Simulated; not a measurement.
## Energy of AlGaN₂ along a strain of the cell

System: AlGaN₂ (P-4m2, 4 atoms in the cell).
Method: DFT PBE, scalar-relativistic, plane waves, PAW, no spin polarisation.

The 6 runs differ only in the geometry, by a strain of the cell at fixed fractional positions. Against run 4, the strain is εxx = η and εyy = η. The structure derives from a Materials Project entry.

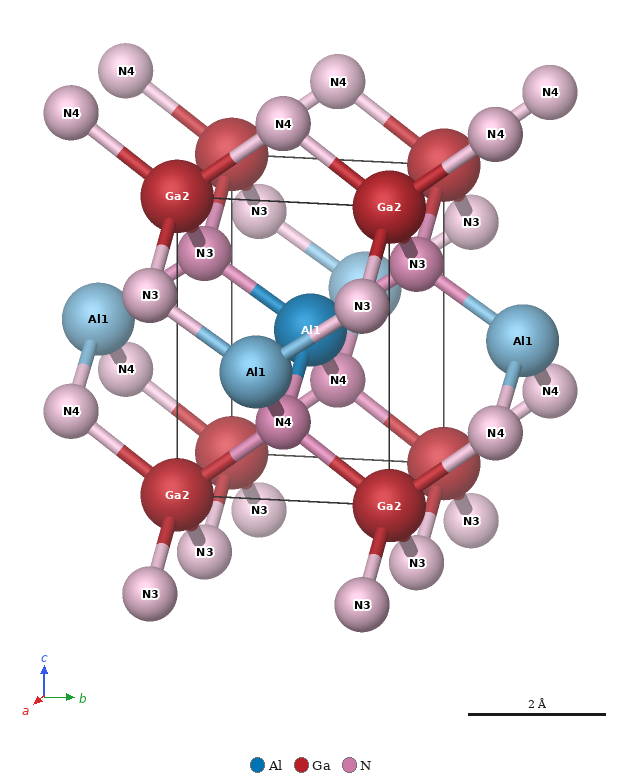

Figure 1. The structure of run 4 (ball-and-stick view of the cell of the calculation, seen slightly off an axis; neighbours outside the cell are drawn fainter; atoms are numbered from 1 in the order of the input).

**Input of run 4**
```yaml
crystal:
  lattice:
    - [3.2104495157, 0.0, 0.0]
    - [0.0, 3.2104495157, 0.0]
    - [0.0, 0.0, 4.4628929242]
  atoms:
    - { symbol: Al, position: [0.5, 0.5, 0.5] }
    - { symbol: Ga, position: [0.0, 0.0, 0.0] }
    - { symbol: "N", position: [0.5, 0.0, 0.738273925] }
    - { symbol: "N", position: [0.0, 0.5, 0.261726075] }
basis:
  ecutwfc: 520.0
kpoints:
  mp_grid: { grid: [8, 8, 6] }
hamiltonian:
  xc: pbe
  pseudopotentials: { kind: paw }
scf:
  occupations: { method: gaussian, width: 0.05 }
output:
  forces: true
  stress: true
  eigenvalues: true
```

Command:
```bash
dft run input.yaml --threads 1 --pin off --max-ram 2048MiB --backend cpu --events-out ev --progress --plain --runs-dir out
```

Lattice vectors (Å) and fractional positions of run 4:
```
   3.210450    0.000000    0.000000
   0.000000    3.210450    0.000000
   0.000000    0.000000    4.462893
Al  0.500000  0.500000  0.500000
Ga  0.000000  0.000000  0.000000
N   0.500000  0.000000  0.738274
N   0.000000  0.500000  0.261726
```

Run 5 differs from it as follows:
```diff
-    - [3.2104495157, 0.0, 0.0]
-    - [0.0, 3.2104495157, 0.0]
+    - [3.2529048829, 0.0, 0.0]
+    - [0.0, 3.2529048829, 0.0]
```

**Results, with one run withheld**

| run | strain parameter η (%) | free energy per atom, from the lowest run given (meV) | pressure (GPa) | gap on the mesh (eV) |
| --- | --- | --- | --- | --- |
| 1 | −5.2600 | 45.19 | 17.61 | 3.18 |
| 2 | −3.9475 | 16.76 | 11.06 | 3.00 |
| 3 | −2.6251 | 0.29 | 5.19 | 2.82 |
| 4 | 0.0000 | 0.00 | −4.60 | 2.47 |
| 5 | 1.3224 | ? | ? | ? |
| 6 | 2.6350 | 37.29 | −12.29 | 2.13 |

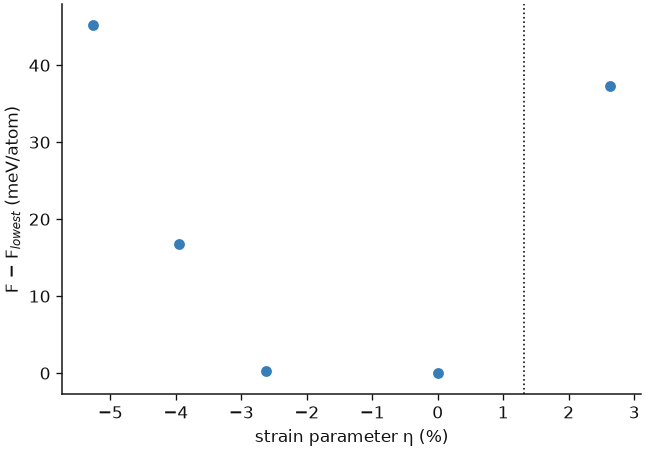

Figure 2. Free energy per atom of the runs given; the dotted line marks run 5.

Fit the runs given and predict run 5.

A cubic polynomial in the coordinate, fitted to the 5 runs given, misses them by at most 0.02 meV per atom. With x = η + 1.8395, it reads F = −4.1414 − 3.1691 x + 3.0677 x² − 0.064829 x³ (meV per atom). At run 5 it gives 14.46 meV per atom, and the run itself gives 14.41. The fit has its minimum at η = −1.3142 %. The gap on the mesh goes, without turning, from 3.18 eV in run 1 to 2.13 eV in run 6; run 5 has 2.30 eV. These are gaps of this functional on this mesh, which can miss the band edges; they aren't the measured gap.

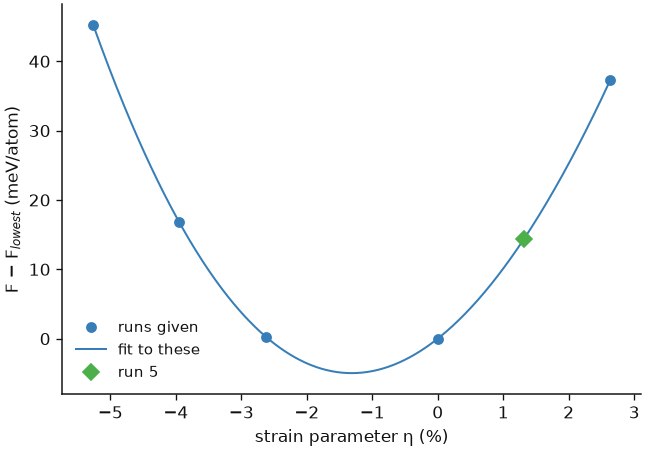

Figure 3. The fit and the withheld run.

**Output, shortened to warnings, some set-up lines, iterations and results (run 5)**
```
Basis set: ecut = 520 eV, 1273 PW (Γ), exchange–correlation on 50×50×72 points (8 copies of the dense FFT grid, shifted against one another)
Symmetry: 8 space group operations
k-points: 60 of 384 (time reversal used)
Initial density: superposition of atomic densities (neutral atoms: chi_scale 0, normalization atom), corrected by the library's trained network
[...]
SCF iter   1: F=—  HF=-5092.043975 eV  |F-HF|=—  |Δ(HF+E_count)|=         —  Δρ=1.05e-3  dr2=3.30e-4  ethr=1.77e-3  ⟨swp⟩=5.3  Hψ=5062  notcnv=0
SCF iter   2: F=—  HF=-5092.044591 eV  |F-HF|=—  |Δ(HF+E_count)|=   6.17e-4  Δρ=4.70e-4  dr2=3.36e-5  ethr=1.27e-6  ⟨swp⟩=2.0  Hψ=2254  notcnv=0
SCF iter   3: F=—  HF=-5092.044692 eV  |F-HF|=—  |Δ(HF+E_count)|=   1.01e-4  Δρ=1.53e-4  dr2=2.61e-6  ethr=1.29e-7  ⟨swp⟩=2.6  Hψ=1689  notcnv=0
SCF iter   4: F=—  HF=-5092.044702 eV  |F-HF|=—  |Δ(HF+E_count)|=   9.94e-6  Δρ=3.91e-5  dr2=2.20e-7  ethr=1.00e-8  ⟨swp⟩=2.0  Hψ=1800  notcnv=0
SCF iter   5: F=-5092.044702 eV  HF=-5092.044703 eV  |F-HF|=7.57e-8  |Δ(HF+E_count)|=   4.01e-7  Δρ=6.25e-6  dr2=2.96e-8  ethr=8.46e-10  ⟨swp⟩=2.0  Hψ=1800  notcnv=0
SCF iter   6: F=-5092.044702 eV  HF=-5092.044702 eV  |F-HF|=5.71e-10  |Δ(HF+E_count)|=   2.45e-8  Δρ=3.58e-6  dr2=1.91e-9  ethr=1.14e-10  ⟨swp⟩=2.0  Hψ=3778  notcnv=0
SCF 1 converged in 6 iterations: F = -5092.044702 eV  dr2 = 1.91e-9
SCF converged after 6 iterations
Free energy (F): -5092.044702 eV
Harris-Foulkes:  -5092.044702 eV  (|F-HF|=5.71e-10)
Internal energy: -5092.044702 eV  (E = F + TS)
E sigma→0 (E₀):  -5092.044702 eV
Fermi energy:    8.549037 eV
--- Per-component energies (eV) ---
  E_band       = -21.021854
  E_kinetic    = 399.825636
  E_local      = -2521.976200  (includes V_loc(G=0)·N_el)
  E_nonlocal   = 529.537546
  E_hartree    = 1136.010298
  E_xc         = -228.442514
  E_vxc        = -239.217871  (∫ρ·V_xc dr)
  E_paw        = -2715.460553  (= ΣΔE_a)
  E_vpaw       = -461.209614  (= ΣTr[D̂ρ^β])
  E_aug_tail   = 0.000004  (compensation charges beyond the density's cutoff)
  E_ewald      = -1691.538921
  E_smearing   = -0.000000  (= −TS)
  E_closure    = 0.000000  (closes the sum)
  Σ components = -5092.044702   (vs F -5092.044702, Δ=0.00e0)
--- Forces (eV/Å), atoms counted from 1 ---
  atom   1  Al    -0.00000000     0.00000000     0.00000000
  atom   2  Ga    -0.00000000     0.00000000     0.00000000
  atom   3  N      0.00000000     0.00000000    -0.04602624
  atom   4  N      0.00000000     0.00000000     0.04602624
  max |Σ_I F_I| component: 1.39e-17 eV/Å
--- Stress (GPa, compression-positive) ---
       -9.814288       0.000000      -0.000000
        0.000000      -9.814288       0.000000
       -0.000000       0.000000      -6.472653
  P = ⅓ Tr σ = -8.7004 GPa (-87.004 kbar)
```

Cost: 6 timed runs behind this (PBE single point; inputs of 4 atoms) took 8.8 to 11 s of wall time each (median 9.3 s), on one thread of Arm Neoverse N1. The hosts were shared, and the program was a development build.
